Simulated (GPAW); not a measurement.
**MnRh: cost and accuracy of the plane-wave cutoff**

Aim: see how far moments and order energies of MnRh move with the plane-wave cutoff, and what each rung costs.

Method: LDA; plane waves with GPAW's PAW setups, scalar-relativistic, in GPAW 26.7.0.

## (1) The structure

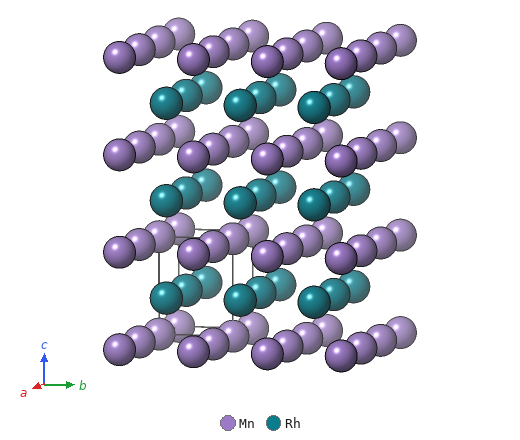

The starting structure, seen slightly off an axis (manganese light purple, rhodium blue). 3×3×3 cells are drawn. Some periodic images of atoms are drawn too.

## (2) Rung 1 (250 eV), start ferro +

The ladder starts at a low cutoff and climbs, to see from where on the results stand still.

The input, order1.py:

```python
import json
import numpy as np
from ase import Atoms
from ase.parallel import paropen, parprint
from gpaw import GPAW

atoms = Atoms(['Mn', 'Rh'],
    cell=[[2.77892965, 0.0, 0.0],
         [0.0, 2.77892965, 0.0],
         [0.0, 0.0, 3.56]],
    scaled_positions=[[0.0, 0.0, 0.0],
         [0.5, 0.5, 0.5]],
    pbc=True,
    magmoms=[3.5, 0.0])
atoms.calc = GPAW(mode={'name': 'pw', 'ecut': 250},
    xc='LDA',
    kpts={'size': (10, 10, 10), 'gamma': True},
    occupations={'name': 'fermi-dirac', 'width': 0.05},
    convergence={'density': 0.001, 'energy': 1e-05},
    maxiter=200,
    symmetry={'tolerance': 1e-4},
    txt='order1.txt')
e = atoms.get_potential_energy(force_consistent=True)
res = {'free_energy': e, 'energy_sigma0': atoms.get_potential_energy(), 'fermi_energy': atoms.calc.get_fermi_level()}
res['moments'] = atoms.get_magnetic_moments().tolist()
res['total'] = atoms.get_magnetic_moment()
parprint('site moments (muB):', np.round(res['moments'], 3))
parprint(f"total moment: {res['total']:.3f} muB")
parprint(f'free energy: {e:.6f} eV')
atoms.calc.write('order1.gpw')
with paropen('results.json', 'w') as f:
    json.dump(res, f)
```

The run is started by

```bash
$ OMP_NUM_THREADS=1 python3 order1.py > order1.log
```

The program printed:

```text
site moments (muB): [2.831 0.03 ]
total moment: 3.011 muB
free energy: -18.623587 eV

--- order1.txt ---
Input parameters:
  mode=PW(ecut=250),
  convergence={'density': 0.001, 'energy': 1e-05},
  kpts=MonkhorstPack(size=(10, 10, 10), gamma=True),
  maxiter=200,
  occupations=Occupations(name='fermi-dirac', width=0.05),
  symmetry=Symmetry(tolerance=0.0001),
  xc=XC(name='LDA')

Diagonalizing LCAO Hamiltonian
Converting LCAO to pw mode
   .------.
  /|      |
 * |      |
 | |  Rh  |
 | .------.
 |/      /
 Mn-----*

Atoms  # Å, Bohr magnetons
|   | symbol |        x |        y |        z |    initial magnetic moments |
|---|--------|----------|----------|----------|-----------------------------|
| 0 |     Mn | 0.000000 | 0.000000 | 0.000000 | ( 0.0000,  0.0000,  3.5000) |
| 1 |     Rh | 1.389465 | 1.389465 | 1.780000 | ( 0.0000,  0.0000,  0.0000) |

Unit cell  # Å
| periodic |        x |        y |        z |  lengths |    angles |
|----------|----------|----------|----------|----------|-----------|
|      yes | 2.778930 | 0.000000 | 0.000000 | 2.778930 | 90.000000 |
|      yes | 0.000000 | 2.778930 | 0.000000 | 2.778930 | 90.000000 |
|      yes | 0.000000 | 0.000000 | 3.560000 | 3.560000 | 90.000000 |

Number of symmetries: 16

BZ-sampling:
  Number of BZ points: 1000
  Number of IBZ points: 126

  Monkhorst-Pack size: [10, 10, 10]
  Monkhorst-Pack shift: [0.05, 0.05, 0.05]

Plane wave coefficients: 255
Cutoff: 250.0 eV

Spin-components: 2 (collinear spins)
Bands:           25
Projectors:      12
Spin-degeneracy: 1
Datatype:        complex128

Parallelization:
  kpt:    1
  domain: 1
  band:   1

Density:
  Valence electrons: 30.0
  Components: 2
  Grid points: [12 12 14]
  Charge: 0.0  # |e|

Potential:
  Grid points: [12 12 14]

[... setups left out ...]
Reference energy: -161464.602208  # eV

eigensolver:
  PPCG
  Converge bands: occupied
  niter=2

density mixing:
  MSR1-Mixer
  Pratt-step length: 0.05
  Maximum mixing coefficient: 0.75
  Old densities: 10
  SVD Regularization: 0.005
  Good broyden scale: 1.0
  Trust region scale: 1.0
  Backstep threshold: 4.0
  History deletion threshold: 6.0
  Fourier metric: weight=20.0, sigma=0.015

occupation numbers:
  Fermi-Dirac:
    width: 0.0500  # eV

poisson solver:
  ecut: 2000.0  # eV

xc functional:
  name: None

convergence criteria:
- Maximum integral of absolute [dens]ity change: 0.001 electrons / valence electron
- Maximum [total energy] change in last 3 cyles: 1e-05 eV / valence electron
- Maximum integral of absolute [eigenst]ate change: 4e-08 eV^2 / valence electron
maximum number of iterations: 200

SCF iterations
|iter     |      energy | eigst |  dens |  magmom |
|---------|-------------|-------|-------|---------|
|iter:   1|       0s |  -20.733780 | -0.15 |       |  +3.5045|
|iter:   2|       5s |  -19.202092 | -2.21 | -0.79 |  +3.4430|
|iter:   3|       9s |  -18.862731 | -2.85 | -1.11 |  +3.3795|
|iter:   4|      13s |  -18.620623 | -2.48 | -1.25 |  +3.2547|
|iter:   5|      18s |  -18.610735 | -3.77 | -1.69 |  +3.2087|
|iter:   6|      22s |  -18.611158 | -3.52 | -1.83 |  +3.1037|
|iter:   7|      27s |  -18.610934 | -4.92 | -2.24 |  +3.0776|
|iter:   8|      31s |  -18.611480 | -5.27 | -2.57 |  +3.0471|
|iter:   9|      36s |  -18.611526 | -6.07 | -2.98 |  +3.0254|
|iter:  10|      41s |  -18.611487c| -6.66 | -3.26c|  +3.0183|
|iter:  11|      45s |  -18.611464c| -7.16 | -3.59c|  +3.0130|
|iter:  12|      50s |  -18.611458c| -8.15c| -3.96c|  +3.0106|

Converged in 12 steps
Energy contributions relative to reference atoms: (reference = -161464.602208)

Energy contributions:
  Kinetic:          -0.564473
  Coulomb:          -2.371461
  Zero:              0.655909
  External:          0.000000
  Xc:              -16.319305
  Entropy:          -0.024257
  Spinorbit:         0.000000
  ----------------------------
  Free energy:     -18.623587
  Extrapolated:    -18.611458

dipole moment: (-6.331426, -6.331426, -8.110993)  # |e|*Ang

Total magnetic moment: (0.000000, 0.000000, 3.010637)

Local magnetic moments
|        x |        y |        z |
|----------|----------|----------|
| 0.000000 | 0.000000 | 2.831198 |  # Mn   0
| 0.000000 | 0.000000 | 0.030035 |  # Rh   1

Fermi level: 9.622
Eigenvalues  # (at kpt = [0.000, 0.000, 0.000])
| band index |      eig [eV] | occ [0-1] |      eig [eV] | occ [0-1] |
|------------|---------------|-----------|---------------|-----------|
|          0 |       -70.259 |     1.000 |       -67.196 |     1.000 |
|        ... |               |           |               |           |
|          6 |       -36.632 |     1.000 |       -36.258 |     1.000 |
|          7 |         1.584 |     1.000 |         1.977 |     1.000 |
|          8 |         4.183 |     1.000 |         4.827 |     1.000 |
|          9 |         4.507 |     1.000 |         4.963 |     1.000 |
|         10 |         6.949 |     1.000 |         7.746 |     1.000 |
|         11 |         6.949 |     1.000 |         7.746 |     1.000 |
|         12 |         7.633 |     1.000 |         9.088 |     1.000 |
|         13 |         8.215 |     1.000 |         9.654 |     0.343 |
|         14 |         8.931 |     1.000 |        10.971 |     0.000 |
|         15 |         9.931 |     0.002 |        11.817 |     0.000 |
|         16 |        10.237 |     0.000 |        11.949 |     0.000 |
|         17 |        10.237 |     0.000 |        11.949 |     0.000 |
|         18 |        13.594 |     0.000 |        14.022 |     0.000 |
|         19 |        21.244 |     0.000 |        21.723 |     0.000 |
|         20 |        21.244 |     0.000 |        21.723 |     0.000 |
|         21 |        21.797 |     0.000 |        22.717 |     0.000 |
|        ... |               |           |               |           |
|         24 |        31.483 |     0.000 |        31.722 |     0.000 |

No gap
No difference between direct/indirect transitions
```

Elapsed: 59 s, on 1 MPI rank of Arm Neoverse V1, shared host; peak memory 0.16 GiB.

Spin moment in the augmentation sphere by atom:

| atom | spin moment in the augmentation sphere (μB) |
| --- | --- |
| Mn1 | 2.83 |
| Rh2 | 0.03 |

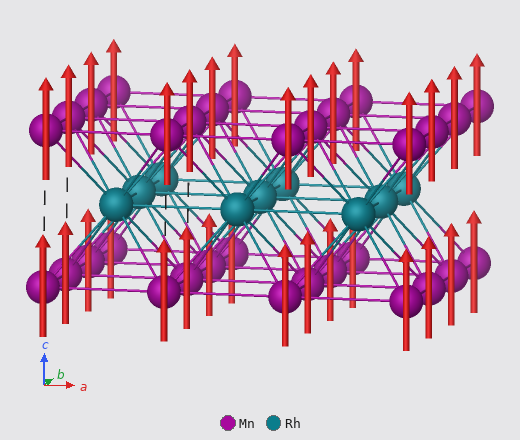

Spin moment in the augmentation sphere as arrows, the longest 2.83 μB. Up and down stand for the sign. Arrows give size and sign along the axis of quantisation, drawn up and down the page. 3×3×1 cells are drawn. Some periodic images of atoms are drawn too.

This step gave:

- magnetization: 3.011 μB
- final state: ferromagnetic

After 12 cycles the largest moment stands at 2.83 μB.

## (3) Rung 1 (250 eV), start antiferro q=(1/2,1/2,1/2) +-

The second start gives the energy difference between the two end states, the quantity that is followed up the ladder. Its q is in fractions of the reciprocal vectors of the first run's cell.

The input, order2.py:

```python
import json
import numpy as np
from ase import Atoms
from ase.parallel import paropen, parprint
from gpaw import GPAW

atoms = Atoms(['Mn', 'Mn', 'Rh', 'Rh'],
    cell=[[5.5578593, 0.0, 0.0],
         [2.77892965, 2.77892965, 0.0],
         [2.77892965, 0.0, 3.56]],
    scaled_positions=[[0.0, 0.0, 0.0],
         [0.5, 0.0, 0.0],
         [0.75, 0.5, 0.5],
         [0.25, 0.5, 0.5]],
    pbc=True,
    magmoms=[3.5, -3.5, 0.0, 0.0])
atoms.calc = GPAW(mode={'name': 'pw', 'ecut': 250},
    xc='LDA',
    kpts={'size': (5, 10, 10), 'gamma': True},
    occupations={'name': 'fermi-dirac', 'width': 0.05},
    convergence={'density': 0.001, 'energy': 1e-05},
    maxiter=200,
    symmetry={'tolerance': 1e-4},
    txt='order2.txt')
e = atoms.get_potential_energy(force_consistent=True)
res = {'free_energy': e, 'energy_sigma0': atoms.get_potential_energy(), 'fermi_energy': atoms.calc.get_fermi_level()}
res['moments'] = atoms.get_magnetic_moments().tolist()
res['total'] = atoms.get_magnetic_moment()
parprint('site moments (muB):', np.round(res['moments'], 3))
parprint(f"total moment: {res['total']:.3f} muB")
parprint(f'free energy: {e:.6f} eV')
atoms.calc.write('order2.gpw')
with paropen('results.json', 'w') as f:
    json.dump(res, f)
```

The run is started by

```bash
$ OMP_NUM_THREADS=1 python3 order2.py > order2.log
```

The program printed:

```text
UserWarning: Initial realspace grid (21,15,18) inconsistent with symmetries.
UserWarning: Using symmetrized grid: (21,21,21).

site moments (muB): [ 2.713 -2.713  0.     0.   ]
total moment: -0.000 muB
free energy: -37.642710 eV

--- order2.txt ---
Input parameters:
  mode=PW(ecut=250),
  convergence={'density': 0.001, 'energy': 1e-05},
  kpts=MonkhorstPack(size=(5, 10, 10), gamma=True),
  maxiter=200,
  occupations=Occupations(name='fermi-dirac', width=0.05),
  symmetry=Symmetry(tolerance=0.0001),
  xc=XC(name='LDA')

Diagonalizing LCAO Hamiltonian
Converting LCAO to pw mode

                  Rh     Rh

       Mn     Mn

Atoms  # Å, Bohr magnetons
|   | symbol |        x |        y |        z |    initial magnetic moments |
|---|--------|----------|----------|----------|-----------------------------|
| 0 |     Mn | 0.000000 | 0.000000 | 0.000000 | ( 0.0000,  0.0000,  3.5000) |
| 1 |     Mn | 2.778930 | 0.000000 | 0.000000 | ( 0.0000,  0.0000, -3.5000) |
| 2 |     Rh | 6.947324 | 1.389465 | 1.780000 | ( 0.0000,  0.0000,  0.0000) |
| 3 |     Rh | 4.168394 | 1.389465 | 1.780000 | ( 0.0000,  0.0000,  0.0000) |

Number of symmetries: 8

BZ-sampling:
  Number of BZ points: 500
  Number of IBZ points: 108

  Monkhorst-Pack size: [5, 10, 10]
  Monkhorst-Pack shift: [0.0, 0.05, 0.05]

Plane wave coefficients: 504
Cutoff: 250.0 eV

Spin-components: 2 (collinear spins)
Bands:           40
Projectors:      24
Spin-degeneracy: 1
Datatype:        complex128

Parallelization:
  kpt:    1
  domain: 1
  band:   1

Density:
  Valence electrons: 60.0
  Components: 2
  Grid points: [21 21 21]
  Charge: 0.0  # |e|

Potential:
[...]
|iter:  14|     249s |  -37.621840c| -7.59c| -4.65c|  -0.0000|

Converged in 14 steps
Energy contributions relative to reference atoms: (reference = -322929.204415)

Energy contributions:
  Kinetic:          -6.337626
  Coulomb:          -0.641249
  Zero:              1.319927
  External:          0.000000
  Xc:              -31.942021
  Entropy:          -0.041741
  Spinorbit:         0.000000
  ----------------------------
  Free energy:     -37.642710
  Extrapolated:    -37.621840

dipole moment: (-38.035697, -12.678566, -16.242115)  # |e|*Ang

Total magnetic moment: (0.000000, 0.000000, -0.000003)

Local magnetic moments
|        x |        y |         z |
|----------|----------|-----------|
| 0.000000 | 0.000000 |  2.712973 |  # Mn   0
| 0.000000 | 0.000000 | -2.712979 |  # Mn   1
| 0.000000 | 0.000000 |  0.000002 |  # Rh   2
| 0.000000 | 0.000000 |  0.000002 |  # Rh   3

Fermi level: 9.516
Eigenvalues  # (at kpt = [0.000, 0.000, 0.000])
| band index |      eig [eV] | occ [0-1] |      eig [eV] | occ [0-1] |
|------------|---------------|-----------|---------------|-----------|
|          0 |       -70.256 |     1.000 |       -70.256 |     1.000 |
|        ... |               |           |               |           |
|         21 |         6.927 |     1.000 |         6.927 |     1.000 |
|         22 |         6.927 |     1.000 |         6.927 |     1.000 |
|         23 |         8.035 |     1.000 |         8.035 |     1.000 |
|         24 |         8.049 |     1.000 |         8.049 |     1.000 |
[...]
|         34 |        11.200 |     0.000 |        11.199 |     0.000 |
|         35 |        13.810 |     0.000 |        13.810 |     0.000 |
|         36 |        18.220 |     0.000 |        18.220 |     0.000 |
|        ... |               |           |               |           |
|         39 |        18.574 |     0.000 |        18.574 |     0.000 |

No gap
No difference between direct/indirect transitions
```

The job ended after 4.8 min (1 MPI rank; peak memory 0.26 GiB).

Spin moment in the augmentation sphere by atom:

| atom | spin moment in the augmentation sphere (μB) |
| --- | --- |
| Mn1 | 2.71 |
| Mn2 | -2.71 |
| Rh3 | 0.00 |
| Rh4 | 0.00 |

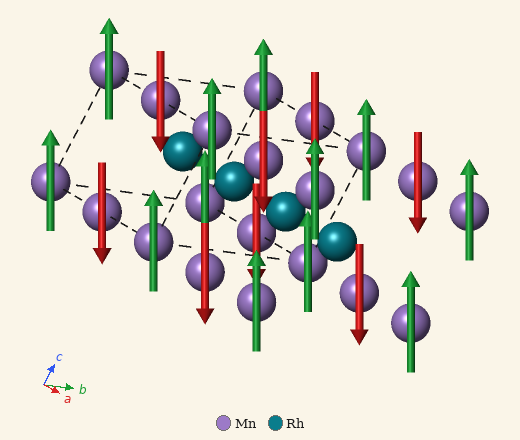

Spin moment in the augmentation sphere as arrows, the longest 2.71 μB. Up and down stand for the sign. Arrows give size and sign along the axis of quantisation, drawn up and down the page. The two directions have two colours. 2×1×1 cells are drawn. Some periodic images of atoms are drawn too.

This step gave:

```yaml
magnetization: 0 μB
final_state: antiferromagnetic
```

This start lies -197.8 meV a seeded atom from the first; its largest moment is 2.71 μB.

## (4) Rung 2 (325 eV), start ferro +

order1.py is the script of step 2 with these lines changed:

```diff
@@ -14,3 +14,3 @@
     magmoms=[3.5, 0.0])
-atoms.calc = GPAW(mode={'name': 'pw', 'ecut': 250},
+atoms.calc = GPAW(mode={'name': 'pw', 'ecut': 325},
     xc='LDA',
```

The run is started by

```bash
$ OMP_NUM_THREADS=1 python3 order1.py > order1.log
```

The program printed:

```text
site moments (muB): [2.86  0.039]
total moment: 3.051 muB
free energy: -19.064658 eV

--- order1.txt ---
Input parameters:
  mode=PW(ecut=325),
  convergence={'density': 0.001, 'energy': 1e-05},
  kpts=MonkhorstPack(size=(10, 10, 10), gamma=True),
  maxiter=200,
  occupations=Occupations(name='fermi-dirac', width=0.05),
  symmetry=Symmetry(tolerance=0.0001),
  xc=XC(name='LDA')

Diagonalizing LCAO Hamiltonian
[...]
|          9 |         4.494 |     1.000 |         4.967 |     1.000 |
[...]
|         19 |        21.218 |     0.000 |        21.700 |     0.000 |
|         20 |        21.218 |     0.000 |        21.700 |     0.000 |
|         21 |        21.757 |     0.000 |        22.687 |     0.000 |
|        ... |               |           |               |           |
|         24 |        31.468 |     0.000 |        31.713 |     0.000 |

No gap
No difference between direct/indirect transitions


[key lines of the parts left out:]
Free energy:     -19.064658
Converged in 12 steps
dipole moment: (-6.330526, -6.330526, -8.109840)  # |e|*Ang
Fermi level: 9.589
```

The job ended after 61 s (1 MPI rank; peak memory 0.18 GiB).

This step gave:

```yaml
magnetization: 3.051 μB
final_state: ferromagnetic
largest_moment: 2.860 μB
```

The largest moment moves by +0.03 μB from rung 1, at 1.0 times its CPU time.

## (5) Rung 2 (325 eV), start antiferro q=(1/2,1/2,1/2) +-

order2.py is the script of step 3 with these lines changed:

```diff
@@ -16,3 +16,3 @@
     magmoms=[3.5, -3.5, 0.0, 0.0])
-atoms.calc = GPAW(mode={'name': 'pw', 'ecut': 250},
+atoms.calc = GPAW(mode={'name': 'pw', 'ecut': 325},
     xc='LDA',
```

The run is started by

```bash
$ OMP_NUM_THREADS=1 python3 order2.py > order2.log
```

The program printed:

```text
UserWarning: Initial realspace grid (24,18,20) inconsistent with symmetries.
UserWarning: Using symmetrized grid: (24,24,24).

site moments (muB): [ 2.738 -2.738  0.     0.   ]
total moment: 0.000 muB
free energy: -38.522329 eV

--- order2.txt ---
Input parameters:
  mode=PW(ecut=325),
  convergence={'density': 0.001, 'energy': 1e-05},
  kpts=MonkhorstPack(size=(5, 10, 10), gamma=True),
  maxiter=200,
[...]
|         24 |         8.026 |     1.000 |         8.027 |     1.000 |
[...]
|         34 |        11.173 |     0.000 |        11.174 |     0.000 |
|         35 |        13.801 |     0.000 |        13.801 |     0.000 |
|         36 |        18.205 |     0.000 |        18.205 |     0.000 |
|        ... |               |           |               |           |
|         39 |        18.516 |     0.000 |        18.790 |     0.000 |

No gap
No difference between direct/indirect transitions


[key lines of the parts left out:]
Free energy:     -38.522329
Converged in 12 steps
dipole moment: (-38.030428, -12.676829, -16.239890)  # |e|*Ang
Fermi level: 9.482
```

Wall time 5.1 min (1 MPI rank); peak memory 0.31 GiB.

Numbers from this step:

| Quantity | Value |
| --- | --- |
| magnetization | 0 μB |
| final state | antiferromagnetic |
| largest moment | 2.738 μB |

This start lies -196.5 meV a seeded atom from the first, a change of +1.3 meV since rung 1; its largest moment is 2.74 μB.

## (6) Rung 3 (400 eV), start ferro +

order1.py is the script of step 4 with these lines changed:

```diff
@@ -14,3 +14,3 @@
     magmoms=[3.5, 0.0])
-atoms.calc = GPAW(mode={'name': 'pw', 'ecut': 325},
+atoms.calc = GPAW(mode={'name': 'pw', 'ecut': 400},
     xc='LDA',
```

The run is started by

```bash
$ OMP_NUM_THREADS=1 python3 order1.py > order1.log
```

The program printed:

```text
site moments (muB): [2.87 0.04]
total moment: 3.061 muB
free energy: -19.255015 eV

--- order1.txt ---
Input parameters:
  mode=PW(ecut=400),
  convergence={'density': 0.001, 'energy': 1e-05},
  kpts=MonkhorstPack(size=(10, 10, 10), gamma=True),
  maxiter=200,
  occupations=Occupations(name='fermi-dirac', width=0.05),
  symmetry=Symmetry(tolerance=0.0001),
  xc=XC(name='LDA')

Diagonalizing LCAO Hamiltonian
[...]
|          9 |         4.486 |     1.000 |         4.960 |     1.000 |
[...]
|         19 |        21.213 |     0.000 |        21.697 |     0.000 |
|         20 |        21.213 |     0.000 |        21.697 |     0.000 |
|         21 |        21.733 |     0.000 |        22.665 |     0.000 |
|        ... |               |           |               |           |
|         24 |        31.461 |     0.000 |        31.707 |     0.000 |

No gap
No difference between direct/indirect transitions


[key lines of the parts left out:]
Free energy:     -19.255015
Converged in 12 steps
dipole moment: (-6.330790, -6.330790, -8.110178)  # |e|*Ang
Fermi level: 9.576
```

The job ended after 81 s (1 MPI rank; peak memory 0.2 GiB).

Read from the output:

```
magnetization  : 3.061 μB
final state    : ferromagnetic
largest moment : 2.870 μB
```

The largest moment moves by +0.01 μB from rung 2, at 1.3 times its CPU time.

## (7) Rung 3 (400 eV), start antiferro q=(1/2,1/2,1/2) +-

order2.py is the script of step 5 with these lines changed:

```diff
@@ -16,3 +16,3 @@
     magmoms=[3.5, -3.5, 0.0, 0.0])
-atoms.calc = GPAW(mode={'name': 'pw', 'ecut': 325},
+atoms.calc = GPAW(mode={'name': 'pw', 'ecut': 400},
     xc='LDA',
```

The run is started by

```bash
$ OMP_NUM_THREADS=1 python3 order2.py > order2.log
```

The program printed:

```text
UserWarning: Initial realspace grid (27,20,21) inconsistent with symmetries.
UserWarning: Using symmetrized grid: (27,27,27).

site moments (muB): [ 2.749 -2.748 -0.    -0.   ]
total moment: 0.000 muB
free energy: -38.903538 eV

--- order2.txt ---
Input parameters:
  mode=PW(ecut=400),
  convergence={'density': 0.001, 'energy': 1e-05},
  kpts=MonkhorstPack(size=(5, 10, 10), gamma=True),
  maxiter=200,
[...]
|         24 |         8.018 |     1.000 |         8.018 |     1.000 |
[...]
|         34 |        11.164 |     0.000 |        11.164 |     0.000 |
|         35 |        13.798 |     0.000 |        13.798 |     0.000 |
|         36 |        18.199 |     0.000 |        18.199 |     0.000 |
|        ... |               |           |               |           |
|         39 |        18.498 |     0.000 |        18.498 |     0.000 |

No gap
No difference between direct/indirect transitions


[key lines of the parts left out:]
Free energy:     -38.903538
Converged in 16 steps
dipole moment: (-38.031753, -12.677254, -16.240434)  # |e|*Ang
Fermi level: 9.469
```

Elapsed: 11 min, on 1 MPI rank; peak memory 0.37 GiB.

This step gave:

```yaml
magnetization: 0 μB
final_state: antiferromagnetic
largest_moment: 2.749 μB
```

This start lies -196.8 meV a seeded atom from the first, a change of -0.2 meV since rung 2; its largest moment is 2.75 μB.

(Part 1 of 2 ends here.)

[Logs and program files are shortened in this print: banners, set-up blocks, solver, clock and traceback lines can be left out without a mark of their own.]

[Logs are printed without paths, hosts, clocks, repeated set-up lines and the standing remarks that a program may print on its own settings, such as how far it seeks lower states.]

[Hosts, paths, dates, database ids (printed as entryN), source tags and the programs' standing remarks are cut or masked in the printed files.]

[Where a cell is said to come from a database of computed structures, the database is the Materials Project.]
